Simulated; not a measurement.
# CH2 (singlet): the correlation ladder, cc-pVDZ, part 2 of 2

Gaussian basis; cc-pVDZ, core rule «outside noble gas», up to 1 orbitals frozen.

### Step 9. CISDTQ

in.yaml reads:

```yaml
crystal:
  periodic: [false, false, false]
  atoms:
    - {symbol: C, position_ang: [0.000000, 0.000000, 0.100225]}
    - {symbol: H, position_ang: [0.000000, 0.862232, -0.597147]}
    - {symbol: H, position_ang: [0.000000, -0.862232, -0.597147]}
basis:
  gaussian: {orbitals: cc-pVDZ}
correlation: {active_space: {ras: {orbitals: [3, 0, 20], electrons: 6, max_holes: 4, max_particles: 4}, fixed_orbitals: true}}
```

Started as:

```sh
> dft run in.yaml --threads 1 --pin off --events-out ev --progress --plain --max-ram 3498MiB --backend cpu
```

What it wrote:

```text
Functional definition: HF
  name "HF"
  cite "Fock, Z. Phys. 61, 126 (1930) doi:10.1007/BF01340294"
  parent pbe
  exchange = exact_x
  correlation = 0
221 factors; integrals over basis functions are off by at most 5.6e-4 eV
mean field evaluation 1: about -1057.6912 eV, gradient 9.0e0 eV
mean field evaluation 2: about -1057.6908 eV, gradient 9.0e0 eV
mean field evaluation 4: about -1058.0059 eV, gradient 4.8e-1 eV
mean field evaluation 8: about -1058.0082 eV, gradient 7.9e-7 eV
mean field -1058.00823425 eV, -38.8810854650 hartree, gradient 3.8e-6 eV, S^2 0.000000; 0 other end points of the search recorded, 0 dependent functions left out
reference -1058.00823425 eV, -38.8810854650 hartree; 4, 4 occupied and 20, 20 virtual orbitals, 221 factors
state -1061.86564725 eV, -39.0228427781 hartree
Total energy: -1061.86564725 eV, -39.0228427781 hartree
```

It took 0.8 s on 1 thread of AMD EPYC 7R13, shared host.

From the report: 136,593 determinants.

### Step 10. CCSDTQ on RHF

Edit in.yaml of step 9 so:

```diff
@@ -8,2 +8,3 @@
   gaussian: {orbitals: cc-pVDZ}
-correlation: {active_space: {ras: {orbitals: [3, 0, 20], electrons: 6, max_holes: 4, max_particles: 4}, fixed_orbitals: true}}
+magnetization: {spin_polarized: false}
+correlation: {method: ccsdtq, electrons: outside_noble_gas}
```

Same command.

What it wrote (excerpt; [...] marks lines left out):

```text
Functional definition: HF
  name "HF"
  cite "Fock, Z. Phys. 61, 126 (1930) doi:10.1007/BF01340294"
  parent pbe
[...]
420 factors; integrals over basis functions are off by at most 1.1e-7 eV
[...]
mean field -1058.00823620 eV, -38.8810855366 hartree, gradient 3.9e-6 eV, S^2 0.000000; 0 other end points of the search recorded, 0 dependent functions left out; unrestricted orbitals would lower it
[...]
1 core orbitals not correlated: weight in the atoms' cores, before any rotation towards them, 1.000 or more for the frozen orbitals, at most 0.000 for the correlated occupied ones
reference -1058.00823620 eV, -38.8810855366 hartree; 3, 3 occupied and 20, 20 virtual orbitals, 420 factors
second order -2.99752561 eV of doubles, -0.00000000 eV of singles
cycle   1  -3.51095138 eV  change   -5.1e-1 eV  update   5.4e-2
[...]
cycle  14  -3.86243091 eV  change    1.1e-8 eV  update   7.0e-7
Total energy: -1061.87066711 eV, -39.0230272546 hartree
```

Run time: 4.2 s. Hardware: 1 thread of AMD EPYC 7R13, shared host.

From the report: correlation -3.8624 eV; T1 0.009; largest double amplitude 0.17.

### Step 11. CCSDTQ on UHF

Edit in.yaml of step 10 so:

```diff
@@ -8,3 +8,3 @@
   gaussian: {orbitals: cc-pVDZ}
-magnetization: {spin_polarized: false}
+magnetization: {spin_polarized: true, initial_magnetization: 0}
 correlation: {method: ccsdtq, electrons: outside_noble_gas}
```

Started as:

```sh
> dft run in.yaml --threads 2 --pin off --events-out ev --progress --plain --max-ram 31488MiB --backend cuda --devices 0, --max-vram 37GiB
```

What it wrote (excerpt; [...] marks lines left out):

```text
Functional definition: HF
  name "HF"
  cite "Fock, Z. Phys. 61, 126 (1930) doi:10.1007/BF01340294"
  parent pbe
[...]
420 factors; integrals over basis functions are off by at most 1.1e-7 eV
[...]
mean field -1058.51206396 eV, -38.8996008654 hartree, gradient 5.3e-6 eV, S^2 0.714393; 8 other end points of the search recorded, 0 dependent functions left out
determinant -1058.51206396 eV, -38.8996008654 hartree, with singles and doubles -1061.82234748 eV, -39.0212515410 hartree
determinant -1057.67424073 eV, -38.8688114295 hartree, with singles and doubles -1061.34979352 eV, -39.0038855031 hartree
determinant -1058.51206396 eV, -38.8996008654 hartree, with singles and doubles -1061.82321366 eV, -39.0212833723 hartree
determinant -1057.67424073 eV, -38.8688114295 hartree, with singles and doubles -1061.37465874 eV, -39.0047992831 hartree
determinant -1058.00823620 eV, -38.8810855366 hartree, with singles and doubles -1061.76651366 eV, -39.0191996859 hartree
1 core orbitals not correlated: weight in the atoms' cores, before any rotation towards them, 1.000 or more for the frozen orbitals, at most 0.000 for the correlated occupied ones
reference -1058.51206396 eV, -38.8996008654 hartree; 3, 3 occupied and 20, 20 virtual orbitals, 420 factors
second order -2.67796147 eV of doubles, -0.00000000 eV of singles
cycle   1  -3.13071281 eV  change   -4.5e-1 eV  update   4.5e-2
[...]
cycle  20  -3.35759429 eV  change   -2.5e-7 eV  update   3.4e-7
Total energy: -1061.86965825 eV, -39.0229901797 hartree
```

It took 13 s on 1 × H100 (card shared with other runs) with 2 threads of AMD EPYC 7R13, shared host; peak host memory 0.84 GiB.

From the report: ⟨S²⟩ of the determinant 0.714 (pure singlet: 0.00); correlation -3.3576 eV; T1 0.175; largest double amplitude 0.26. The determinant is far from a pure spin state, so its energy mixes those of several spin states (harmless only where they are near-degenerate, as at dissociation).

### Step 12. CASSCF and MRCISD+Q, 6 electrons in 6 orbitals

Edit in.yaml of step 11 so:

```diff
@@ -8,3 +8,2 @@
   gaussian: {orbitals: cc-pVDZ}
-magnetization: {spin_polarized: true, initial_magnetization: 0}
-correlation: {method: ccsdtq, electrons: outside_noble_gas}
+correlation: {method: fic_mrcisd_q, electrons: outside_noble_gas, active_space: {window: {electrons: 6, orbitals: 6}, shells: [{species: C, l: s, shell: 2}, {species: C, l: p, shell: 2}, {species: H, l: s, shell: 1}]}}
```

Started as:

```sh
> dft run in.yaml --threads 1 --pin off --events-out ev --progress --plain --max-ram 3498MiB --backend cpu
```

What it wrote (excerpt; [...] marks lines left out):

```text
Functional definition: HF
  name "HF"
  cite "Fock, Z. Phys. 61, 126 (1930) doi:10.1007/BF01340294"
  parent pbe
[...]
420 factors; integrals over basis functions are off by at most 1.1e-7 eV
[...]
mean field -1058.00823620 eV, -38.8810855366 hartree, gradient 3.9e-6 eV, S^2 0.000000; 0 other end points of the search recorded, 0 dependent functions left out; unrestricted orbitals would lower it
reference -1058.00823620 eV, -38.8810855366 hartree; 4, 4 occupied and 20, 20 virtual orbitals, 420 factors
state -1059.62663225 eV, -38.9405604946 hartree
contracted CI cycle   1: correlation 0.00000000 eV, 0.0000000000 hartree, residual 1.26e1 eV
contracted CI cycle   2: correlation -2.07144486 eV, -0.0761241946 hartree, residual 2.78e0 eV
contracted CI cycle   3: correlation -2.16687704 eV, -0.0796312624 hartree, residual 5.53e-1 eV
contracted CI cycle   4: correlation -2.17079153 eV, -0.0797751172 hartree, residual 1.36e-1 eV
contracted CI cycle   5: correlation -2.17101830 eV, -0.0797834509 hartree, residual 3.10e-2 eV
contracted CI cycle   6: correlation -2.17102984 eV, -0.0797838750 hartree, residual 7.26e-3 eV
contracted CI cycle   7: correlation -2.17103050 eV, -0.0797838994 hartree, residual 1.71e-3 eV
contracted CI cycle   8: correlation -2.17103054 eV, -0.0797839008 hartree, residual 4.21e-4 eV
state -1059.62663225 eV, -38.9405604946 hartree; corrected -1061.86911962 eV, -39.0229703851 hartree
Total energy: -1061.86911962 eV, -39.0229703851 hartree
Checks for a lower state left out: starts, orbital_swaps
```

Run time: 0.55 s. Hardware: 1 thread of AMD EPYC 7R13, shared host.

From the report: 104 determinants; active occupations 1.98, 1.98, 1.91, 0.09, 0.02, 0.02.

### Step 13. CASSCF and NEVPT2, 6 electrons in 6 orbitals

in.yaml reads:

```yaml
crystal:
  periodic: [false, false, false]
  atoms:
    - {symbol: C, position_ang: [0.000000, 0.000000, 0.100225]}
    - {symbol: H, position_ang: [0.000000, 0.862232, -0.597147]}
    - {symbol: H, position_ang: [0.000000, -0.862232, -0.597147]}
basis:
  gaussian: {orbitals: cc-pVDZ}
correlation: {method: sc_nevpt2, electrons: outside_noble_gas, active_space: {window: {electrons: 6, orbitals: 6}, shells: [{species: C, l: s, shell: 2}, {species: C, l: p, shell: 2}, {species: H, l: s, shell: 1}]}}
```

The command is unchanged.

What it wrote:

```text
Functional definition: HF
  name "HF"
  cite "Fock, Z. Phys. 61, 126 (1930) doi:10.1007/BF01340294"
  parent pbe
  exchange = exact_x
  correlation = 0
420 factors; integrals over basis functions are off by at most 1.1e-7 eV
mean field evaluation 1: about -1057.6912 eV, gradient 9.0e0 eV
mean field evaluation 2: about -1057.6908 eV, gradient 9.0e0 eV
mean field evaluation 4: about -1058.0059 eV, gradient 4.8e-1 eV
mean field evaluation 8: about -1058.0082 eV, gradient 8.0e-7 eV
mean field -1058.00823620 eV, -38.8810855366 hartree, gradient 3.9e-6 eV, S^2 0.000000; 0 other end points of the search recorded, 0 dependent functions left out; unrestricted orbitals would lower it
reference -1058.00823620 eV, -38.8810855366 hartree; 4, 4 occupied and 20, 20 virtual orbitals, 420 factors
state -1059.62663225 eV, -38.9405604946 hartree
state -1059.62663225 eV, -38.9405604946 hartree; corrected -1061.29883842 eV, -39.0020129379 hartree
Total energy: -1061.29883842 eV, -39.0020129379 hartree
Checks for a lower state left out: starts, orbital_swaps
```

Run time: 0.31 s. Hardware: 1 thread of AMD EPYC 7R13, shared host.

From the report: 104 determinants; active occupations 1.98, 1.98, 1.91, 0.09, 0.02, 0.02.

### Step 14. Full CI

in.yaml reads:

```yaml
crystal:
  periodic: [false, false, false]
  atoms:
    - {symbol: C, position_ang: [0.000000, 0.000000, 0.100225]}
    - {symbol: H, position_ang: [0.000000, 0.862232, -0.597147]}
    - {symbol: H, position_ang: [0.000000, -0.862232, -0.597147]}
basis:
  gaussian: {orbitals: cc-pVDZ}
correlation: {method: fci, electrons: outside_noble_gas}
```

Launched as before.

What it wrote:

```text
Functional definition: HF
  name "HF"
  cite "Fock, Z. Phys. 61, 126 (1930) doi:10.1007/BF01340294"
  parent pbe
  exchange = exact_x
  correlation = 0
420 factors; integrals over basis functions are off by at most 1.1e-7 eV
mean field evaluation 1: about -1057.6912 eV, gradient 9.0e0 eV
mean field evaluation 2: about -1057.6908 eV, gradient 9.0e0 eV
mean field evaluation 4: about -1058.0059 eV, gradient 4.8e-1 eV
mean field evaluation 8: about -1058.0082 eV, gradient 8.0e-7 eV
mean field -1058.00823620 eV, -38.8810855366 hartree, gradient 3.9e-6 eV, S^2 0.000000; 0 other end points of the search recorded, 0 dependent functions left out; unrestricted orbitals would lower it
1 core orbitals not correlated: weight in the atoms' cores, before any rotation towards them, 1.000 or more for the frozen orbitals, at most 0.000 for the correlated occupied ones
reference -1058.00823620 eV, -38.8810855366 hartree; 3, 3 occupied and 20, 20 virtual orbitals, 420 factors
state -1061.87083440 eV, -39.0230334024 hartree
Total energy: -1061.87083440 eV, -39.0230334024 hartree
```

Run time: 2.4 s. Hardware: 1 thread of AMD EPYC 7R13, shared host.

From the report: 786,897 determinants, symmetry A1.

### Step 15. Natural occupations

Natural occupations of the FCI state about the gap (report; correlated orbitals 1 to 10): 1.965, 1.956, 1.889, 0.088, 0.029, 0.022, 0.012, 0.008, 0.007, 0.006. The count of effectively unpaired electrons, Σ n²(2 − n)², is 0.09; a single determinant of this spin has 0.

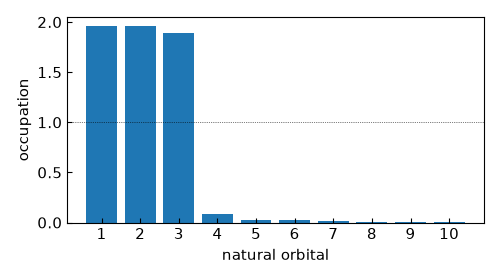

Natural occupations of the FCI state.

### Step 16. Misses and costs

The yardstick is full CI for this spin, exact in this basis with these frozen cores. Rows without a time come out of other runs: HF, MP2 and CCSD of CCSD(T), CCSDT of CCSDT(Q), CASSCF and MRCISD of the multireference runs.

```tsv
method	energy from the lowest RHF (meV)	from FCI (meV)	time
RHF	0.0	+3862.6	
RMP2	-2997.5	+865.1	
CISD	-3614.1	+248.5	0.58 s
RCCSD	-3759.1	+103.5	
RCCSD(T)	-3837.9	+24.7	0.18 s
BCCD(T)	-3837.8	+24.8	0.4 s
RCCSDT	-3857.5	+5.1	
CISDTQ	-3857.4	+5.2	0.8 s
RCCSDT(Q)	-3861.6	+1.0	0.83 s
RCCSDTQ	-3862.4	+0.2	4.2 s
CASSCF valence	-1618.4	+2244.2	
NEVPT2 valence	-3290.6	+572.0	0.31 s
MRCISD valence	-3789.4	+73.2	
MRCISD+Q valence	-3860.9	+1.7	0.55 s
FCI	-3862.6	0	2.4 s
```

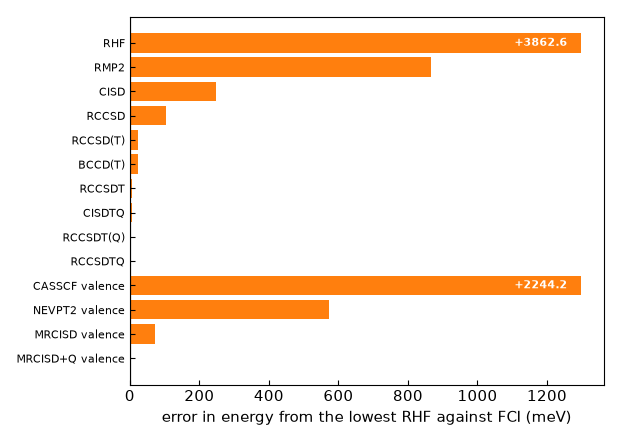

Deviations from FCI, method by method. Bars with a number in them are cut short.

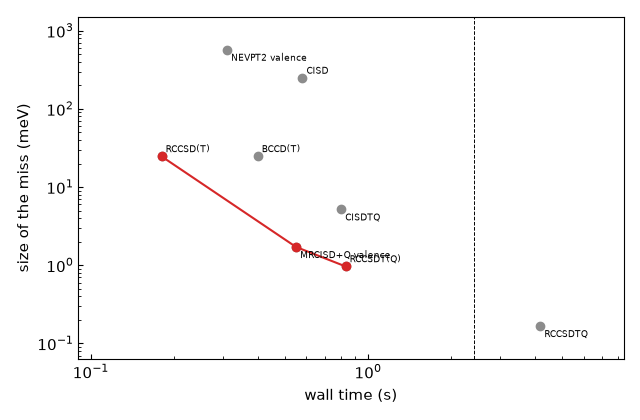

Miss against cost. Red marks the levels that no quicker level drawn beats (of those quicker than the yardstick), and the dashed line is the time of FCI. Times are from a shared host. Runs this short are mostly start-up, so their order is noise.

Left out of the table: UHF, UMP2, UCCSD, UCCSD(T), UCCSDT, UCCSDT(Q), UCCSDTQ (another determinant or state than the rows shown).

With the free atoms at the same levels and basis (separate runs), the atomisation energy is 7.179 eV at FCI, 7.162 eV at RCCSD(T), 5.333 eV at RHF.

### Step 17. What came out

What follows sums up all 2 parts.

| quantity | value |
| --- | --- |
| FCI below the RHF energy | -3.8626 eV |
| RMP2 from FCI | +865.1 meV |
| RCCSD from FCI | +103.5 meV |
| RCCSD(T) from FCI | +24.7 meV |
| RCCSDT(Q) from FCI | +1.0 meV |
| NEVPT2 valence from FCI | +572.0 meV |
| MRCISD+Q valence from FCI | +1.7 meV |
| levels within 1 kcal/mol (43 meV) | RCCSD(T), BCCD(T), RCCSDT, CISDTQ, RCCSDT(Q), RCCSDTQ, MRCISD+Q valence |
| T1 diagnostic | 0.009 |
| effectively unpaired electrons | 0.09 |

In words: RCCSD(T) lands +24.7 meV from the yardstick (0.6 % of the correlation energy). One determinant dominates. Of the multireference levels listed MRCISD+Q valence comes nearest in total energy (+1.7 meV), which doesn't show that its space is the better one. These misses are within one basis, not against nature.
